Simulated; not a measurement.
Single-point calculation, with input and output: C$_{2}$H$_{3}$Si (charge −1)

The run: single-point calculation of C$_{2}$H$_{3}$Si, charge −1. Method and program: RHF-CCSD(T), frozen core/def2-TZVPPD.

The geometry comes from this level: PBE0-D4/def2-TZVPD.

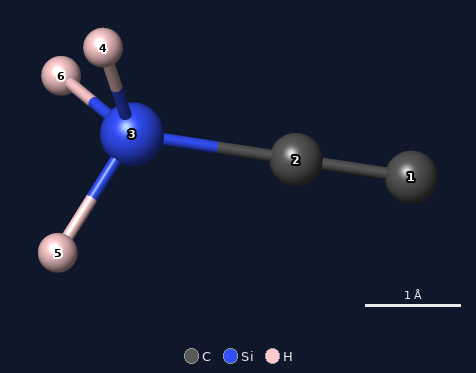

*The input geometry (ball-and-stick view, seen at a tilt; atoms are numbered from 1 in the order of the input).*

Bond lengths as drawn: C–C 1.25 Å, C–Si 1.77 Å and H–Si 1.50 Å.

## The input
```yaml
crystal:
  periodic: [false, false, false]
  atoms:
    - {symbol: C, position_ang: [1.092934, -2.022084, 1.066506]}
    - {symbol: C, position_ang: [0.554931, -1.026774, 0.541517]}
    - {symbol: Si, position_ang: [-0.208940, 0.386571, -0.203888]}
    - {symbol: H, position_ang: [-1.459141, 0.085388, -0.985014]}
    - {symbol: H, position_ang: [0.659727, 1.124529, -1.186081]}
    - {symbol: H, position_ang: [-0.639512, 1.452371, 0.766960]}
basis:
  gaussian: {orbitals: "def2-TZVPPD.json"}
total_charge: -1
correlation: {method: ccsd_t}
```

Run on 2 threads of Arm Neoverse V2, 95 GiB of memory available, shared host.

Launch command:
```bash
dft run in.yaml --threads 2 --pin off --events-out ev --progress --plain --max-ram 4352MiB
```

## Output
```
Functional definition: HF
  name "HF"
  cite "Fock, Z. Phys. 61, 126 (1930) doi:10.1007/BF01340294"
  parent pbe
  exchange = exact_x
  correlation = 0
1000 factors; integrals over basis functions are off by at most 9.8e-4 eV
mean field evaluation 1: about -9967.3453 eV, gradient 2.3e1 eV
mean field evaluation 2: about -9967.3479 eV, gradient 2.3e1 eV
mean field evaluation 4: about -9969.5619 eV, gradient 4.2e0 eV
mean field evaluation 8: about -9969.6439 eV, gradient 5.0e-4 eV
mean field evaluation 16: about -9969.6407 eV, gradient 2.7e-1 eV
mean field -9969.64387833 eV, -366.3776548612 hartree, gradient 1.8e-6 eV, S^2 0.000000; 0 other end points of the search recorded, 0 dependent functions left out
7 core orbitals not correlated: weight in the atoms' cores, before any rotation towards them, 1.000 or more for the frozen orbitals, at most 0.000 for the correlated occupied ones
reference -9969.64387833 eV, -366.3776548612 hartree; 8, 8 occupied and 158, 158 virtual orbitals, 1000 factors
second order -11.82924330 eV of doubles, -0.00000000 eV of singles
cycle   1  -12.01365208 eV  change   -1.8e-1 eV  update   1.0e-1
cycle   2  -12.44370922 eV  change   -4.3e-1 eV  update   3.2e-2
cycle   3  -12.53984276 eV  change   -9.6e-2 eV  update   1.6e-2
cycle   4  -12.53603899 eV  change    3.8e-3 eV  update   4.9e-3
cycle   5  -12.53574772 eV  change    2.9e-4 eV  update   2.5e-3
cycle   6  -12.53591342 eV  change   -1.7e-4 eV  update   7.7e-4
cycle   7  -12.53577775 eV  change    1.4e-4 eV  update   3.8e-4
cycle   8  -12.53573971 eV  change    3.8e-5 eV  update   1.4e-4
cycle   9  -12.53576912 eV  change   -2.9e-5 eV  update   5.1e-5
cycle  10  -12.53575678 eV  change    1.2e-5 eV  update   1.8e-5
```

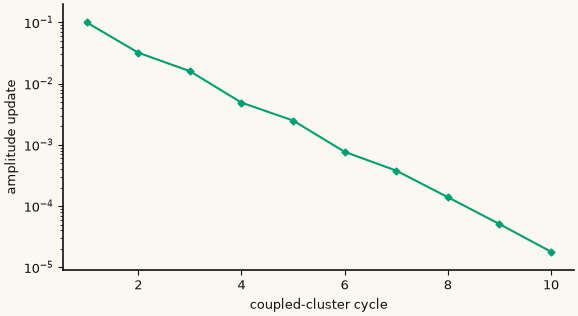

*Convergence of the coupled-cluster equations: amplitude update against the coupled-cluster cycle.*

The residual falls at every step.

```
perturbative correction -0.68072701 eV, -0.0250162562 hartree
Total energy: -9982.86036212 eV, -366.8633516821 hartree
```

## Results in brief

- outcome: converged
- total energy: −9982.8604 eV
- mean-field energy: −9969.6439 eV
- CCSD correlation: −12.5358 eV
- (T) correction: −0.6807 eV
- T1 diagnostic: 0.016
- SCF solution under orbital rotations: stable
- wall time: 15 s (CPU time 29 s)
- peak memory: 1.4 GiB
